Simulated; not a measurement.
# Single-point calculation of Cu

Cu (C2/c, 4 atoms in the cell), computed with DFT PBEsol, scalar-relativistic, plane waves, PAW, no spin polarisation.

The structure derives from a Materials Project entry. It belongs to a series of runs on one base structure; here: strain -0.0200 x Voigt [0, 0, 0, 0, 1, 0], atoms carried along. Figures and captions count atoms from 1; the log counts them from 0 in places.

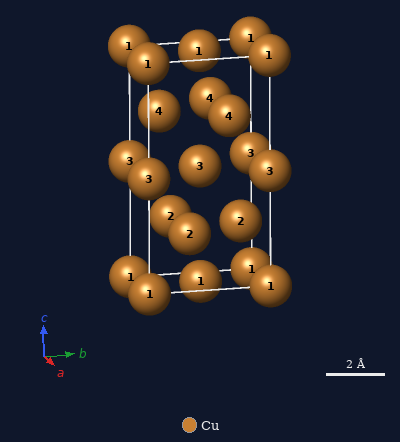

*The structure (spheres-only view of the cell 2 times as large as that of the calculation, set on its symmetry axes, seen slightly off an axis; atoms are numbered from 1 in the order of the input). An atom can appear more than once, as a periodic image.*

**Input file**
```yaml
crystal:
  lattice:
    - [2.5197984285, 0.0, -0.0251979843]
    - [-1.2598992143, 2.1822094515, 0.0125989921]
    - [-0.0823525478, 0.0, 8.2352547795]
  atoms:
    - { symbol: Cu, position: [0.0, 0.0, 0.0] }
    - { symbol: Cu, position: [0.3333333333, 0.6666666667, 0.25] }
    - { symbol: Cu, position: [0.0, 0.0, 0.5] }
    - { symbol: Cu, position: [0.6666666667, 0.3333333333, 0.75] }
basis:
  ecutwfc: 420
kpoints:
  mp_grid: { grid: [24, 24, 6] }
hamiltonian:
  xc: pbesol
scf:
  occupations: { method: gaussian, width: 0.15 }
output:
  forces: true
  stress: true
  eigenvalues: true
  write_density: true
  write_potential: true
  elf: true
  volumetric_format: npy
```

Launch command:
```bash
dft run input.yaml --threads 1 --pin off --max-ram 2560MiB --backend cpu --events-out ev --progress --plain --runs-dir out
```

**What the program printed**
```
Engine: dft, x86_64-unknown-linux-gnu
Pseudopotentials: kind: paw
Pseudopotential: Cu, paw, valence charge 19, recommended cutoff 420 eV (normal), Cu.paw
Functional definition: PBEsol
  exchange = pbesol_x
  correlation = pbesol_c
Crystal: 4 atoms, lattice volume = 45.279 Å³
Basis set: ecut = 420 eV, 899 PW (Γ), exchange–correlation on 36×36×120 points (8 copies of the dense FFT grid, shifted against one another)
Bands: 46, of which v1, the nominal top of the filled ones, is band 38 counted from 1 (37 counted from 0)
Symmetry: 4 space group operations
Space group: C2/c (ITA 15), of the structure as read, at distance tolerance 3.6e-5 Å
k-points: 914 of 3456
Non-local potential: Cu, projectors of the file, l = 0: 3, l = 1: 2, l = 2: 3, l = 3: 1
PAW form: soft (Blöchl's): semilocal exchange-correlation on the pseudo side does not see the compensation charge
PAW frozen core: Cu, regenerated for the run's functional, and the local potential with it (the file was generated under x = pbe(κ = 0.804, μ = 0.2195149727645171), c = pbe(β = 0.06672455060314922))
PAW one-centre angular grid: Cu, 590 points (default); XC on 64 Gauss nodes
Initial density: superposition of atomic densities (neutral atoms: chi_scale 0, normalization atom), corrected by the library's trained network
Initial wavefunctions: pseudopotential atomic-orbital guess
Functional: x = pbesol(κ = 0.804, μ = 0.12345679012345678), c = pbesol(β = 0.046)
SCF iter   1: F=—  HF=-26355.104087 eV  |F-HF|=—  |Δ(HF+E_count)|=         —  Δρ=2.13e-2  dr2=1.06e-1  ethr=1.77e-3  ⟨swp⟩=5.0  Hψ=129290  notcnv=0  defer=927
preconditioner: auto → Kerker (q_TF=auto, 2.974 Å⁻¹)  [metal: Δε(μ)=0.002 eV  Ē_g=11.061 eV  σ=0.150 eV  W_gap=0.01  n_scr=16 (ndim 8)  ℏωp=36.6 eV  f_vac=0.000  D(μ)=1.15/eV (n_scr^D=4)]
SCF iter   2: F=—  HF=-26355.081190 eV  |F-HF|=—  |Δ(HF+E_count)|=   2.29e-2  Δρ=2.36e-3  dr2=1.63e-3  ethr=1.39e-4  ⟨swp⟩=2.0  Hψ=71560  notcnv=0  defer=2275
SCF iter   3: F=—  HF=-26355.080211 eV  |F-HF|=—  |Δ(HF+E_count)|=   9.80e-4  Δρ=2.40e-3  dr2=1.70e-3  ethr=2.15e-6  ⟨swp⟩=2.5  Hψ=70685  notcnv=0  defer=2275
SCF iter   4: F=—  HF=-26355.079592 eV  |F-HF|=—  |Δ(HF+E_count)|=   6.18e-4  Δρ=2.54e-4  dr2=1.40e-5  ethr=2.15e-6  ⟨swp⟩=2.3  Hψ=54980  notcnv=0  defer=2275
SCF iter   5: F=—  HF=-26355.079656 eV  |F-HF|=—  |Δ(HF+E_count)|=   6.34e-5  Δρ=6.69e-5  dr2=2.49e-6  ethr=1.85e-8  ⟨swp⟩=2.0  Hψ=74468  notcnv=0  defer=2275
SCF iter   6: F=—  HF=-26355.079655 eV  |F-HF|=—  |Δ(HF+E_count)|=   3.86e-7  Δρ=1.64e-5  dr2=2.50e-7  ethr=3.27e-9  ⟨swp⟩=2.1  Hψ=56355  notcnv=0  defer=2275
SCF iter   7: F=—  HF=-26355.079655 eV  |F-HF|=—  |Δ(HF+E_count)|=   6.92e-8  Δρ=1.68e-5  dr2=1.11e-7  ethr=1.32e-10  ⟨swp⟩=10.8  Hψ=287172  notcnv=0
SCF iter   8: F=-26355.079655 eV  HF=-26355.079655 eV  |F-HF|=8.22e-10  |Δ(HF+E_count)|=   2.09e-8  Δρ=3.09e-6  dr2=3.20e-9  ethr=1.32e-10  ⟨swp⟩=6.9  Hψ=224705  notcnv=0
SCF 1 converged in 8 iterations: F = -26355.079655 eV  dr2 = 3.20e-9
  greatest PAW one-centre occupation: 1.000 electrons in one spin orbital (limit 2), on the Cu atom at site 2 (counted from 0), in its partial waves of l = 0
```

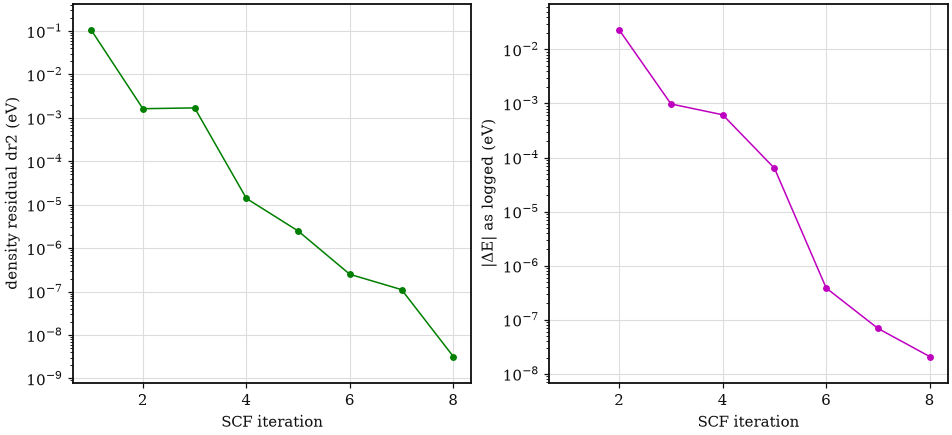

*Convergence of the self-consistent field: density residual dr2 and size of the energy change against the SCF iteration.*

The residual falls almost steadily, with no more than small rises.

```
SCF converged after 8 iterations
Free energy (F): -26355.079655 eV
Harris-Foulkes:  -26355.079655 eV  (|F-HF|=8.22e-10)
Internal energy: -26355.067280 eV  (E = F + TS)
E sigma→0 (E₀):  -26355.073468 eV
Entropy (-TS):   -0.012375 eV (-3.094 meV/atom)
Fermi energy:    17.514684 eV
--- Per-component energies (eV) ---
  E_band       = -1382.869815
  E_kinetic    = 1202.573359
  E_local      = -15885.117614  (includes V_loc(G=0)·N_el)
  E_nonlocal   = 1564.301568
  E_hartree    = 6996.352041
  E_xc         = -357.599842
  E_vxc        = -463.550065  (∫ρ·V_xc dr)
  E_paw        = -6503.235896  (= ΣΔE_a)
  E_vpaw       = -1793.780599  (= ΣTr[D̂ρ^β])
  E_aug_tail   = 0.000965  (compensation charges beyond the density's cutoff)
  E_ewald      = -13373.166671
  E_core_change = 0.824809  (= ΣΔE_core)
  E_smearing   = -0.012375  (= −TS)
  E_closure    = 0.000000  (closes the sum)
  Σ components = -26355.079655   (vs F -26355.079655, Δ=0.00e0)
--- Forces (eV/Å), atoms counted from 1 ---
  atom   1  Cu     0.00000000     0.00000000     0.00000000
  atom   2  Cu     0.00000000    -0.00316083     0.00000000
  atom   3  Cu     0.00000000     0.00000000     0.00000000
  atom   4  Cu    -0.00000000     0.00316083    -0.00000000
  max |Σ_I F_I| component: 0.00e0 eV/Å
--- Stress (GPa, compression-positive) ---
       -0.087351       0.000000       0.988146
        0.000000      -0.114612       0.000000
        0.988146       0.000000       0.246254
  P = ⅓ Tr σ = 0.0148 GPa (0.148 kbar)
--- Band table (eV; the first three rows and the last of 914) ---
  k-point 0: bands = ["-94.8417", "-94.8351", "-94.8307", "-94.8241", "-52.4206", "-52.3585", "-52.3544", "-52.3134", "-52.3131", "-52.3047", "-52.3045", "-52.3007", "-52.3004", "-52.2932", "-52.2931", "-52.2915", "7.7380", "9.9209", "9.9253", "12.1605", "14.0937", "14.0959", "14.3271", "14.3521", "14.3572", "14.3643", "14.4093", "14.5528", "14.5533", "14.5892", "14.5892", "15.1100", "15.1115", "15.3696", "15.3698", "15.5457", "15.5465", "15.8520", "15.8532", "16.2983", "21.4625", "30.2471", "30.2473", "39.0228", "39.6961", "39.8615"]
  k-point 1: bands = ["-94.8414", "-94.8360", "-94.8298", "-94.8244", "-52.4184", "-52.3732", "-52.3396", "-52.3132", "-52.3129", "-52.3057", "-52.3055", "-52.2996", "-52.2993", "-52.2943", "-52.2935", "-52.2929", "7.8034", "9.2999", "10.5833", "12.1211", "14.1227", "14.1416", "14.3261", "14.3614", "14.3665", "14.3751", "14.4059", "14.5377", "14.5382", "14.5730", "14.5736", "15.1280", "15.1291", "15.3482", "15.3482", "15.5765", "15.5773", "15.8362", "15.8378", "15.9986", "21.9264", "28.2409", "32.3436", "39.0603", "39.5856", "39.9101"]
  k-point 2: bands = ["-94.8406", "-94.8377", "-94.8281", "-94.8252", "-52.4121", "-52.3886", "-52.3241", "-52.3126", "-52.3124", "-52.3073", "-52.3071", "-52.3005", "-52.2976", "-52.2974", "-52.2944", "-52.2941", "7.9984", "8.7572", "11.2046", "11.9818", "14.1836", "14.3044", "14.3257", "14.3867", "14.3959", "14.4026", "14.4116", "14.5029", "14.5064", "14.5329", "14.5353", "15.1719", "15.1725", "15.3030", "15.3030", "15.3563", "15.6434", "15.6441", "15.7938", "15.7945", "23.0794", "26.3484", "34.5074", "38.7808", "39.1693", "39.6259"]
  k-point 913: bands = ["-94.8249", "-94.8241", "-94.8190", "-94.8182", "-52.4035", "-52.3953", "-52.3907", "-52.3810", "-52.3680", "-52.3610", "-52.3460", "-52.3416", "-52.3381", "-52.3300", "-52.3175", "-52.3168", "12.5566", "12.7642", "12.9644", "13.1623", "13.3865", "13.4002", "13.7677", "13.8132", "14.0178", "14.1058", "14.2903", "14.3389", "14.7962", "14.8867", "15.2465", "15.4267", "15.4408", "15.8290", "15.9463", "15.9480", "17.2574", "17.8996", "19.2585", "22.7266", "24.1160", "24.3361", "25.3866", "25.9415", "27.0356", "27.1432"]
```

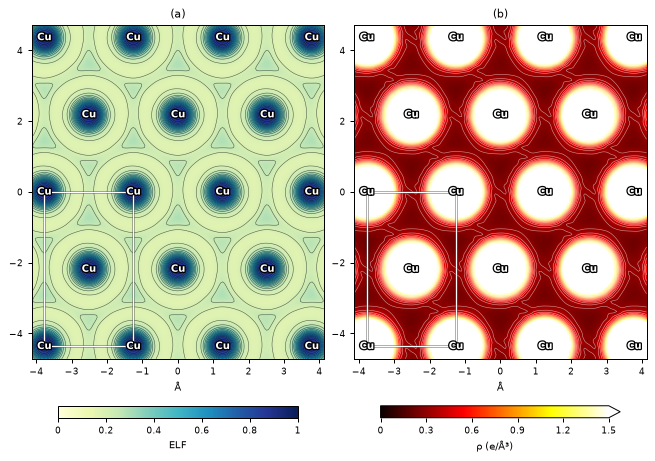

*(a) electron localisation function; (b) valence electron density on the (001) plane of the conventional cell.*

Cu–Cu (2.52 Å): ρ at the midpoint is about 0.32 e/Å³; the ELF is about 0.20 at the midpoint (no shared electron pair). Cu–Cu (2.52 Å): the density is about 0.32 e/Å³ at the midpoint; the ELF is about 0.20 at the midpoint; no localised pair between them. Away from the nuclei the density in this plane falls to 0.23 e/Å³ at its lowest. The strong features right at Cu lie inside the PAW spheres (semicore, d or f shells) and say nothing about bonding. Core electrons are frozen (PAW), so the fields are smoothed inside the atomic spheres.

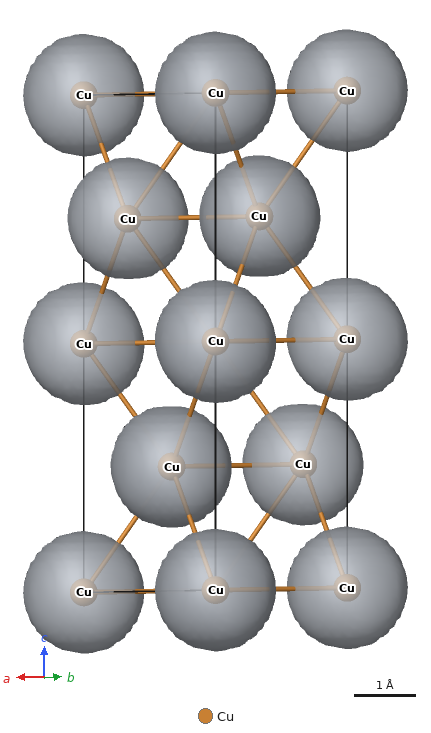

*Isosurface of the valence electron density at 0.4 e/Å³ (grey), seen along [110]. Sticks mark near contacts. The outline is the cell set on symmetry axes.*

At this value the density breaks into separate islands; it holds about 90 % of the electrons treated as valence (semicore included). It is pinched off along the Cu–Cu (2.50 Å) and Cu–Cu (2.54 Å) contacts. On the grid the lowest density along these lines, outside the cores, is 0.3 e/Å³ (Cu–Cu, 2.50 Å) and 0.28 e/Å³ (Cu–Cu, 2.54 Å).

**Results in brief**

- outcome: converged
- space group (tolerance 0.01 Å): C2/c (15)
- electrons treated: 76
- free energy: −26355.0797 eV
- Fermi energy: 17.515 eV
- gap on the k-point mesh: none (metallic)
- pressure: 0.01 GPa
- largest force (length of the vector): 0.003 eV/Å
- hardware: 1 thread of Intel Xeon @ 2.50GHz (Skylake/Cascade Lake), 189 GiB of memory available, shared host
- wall time: 3.4 min
- peak memory: 1.4 GiB
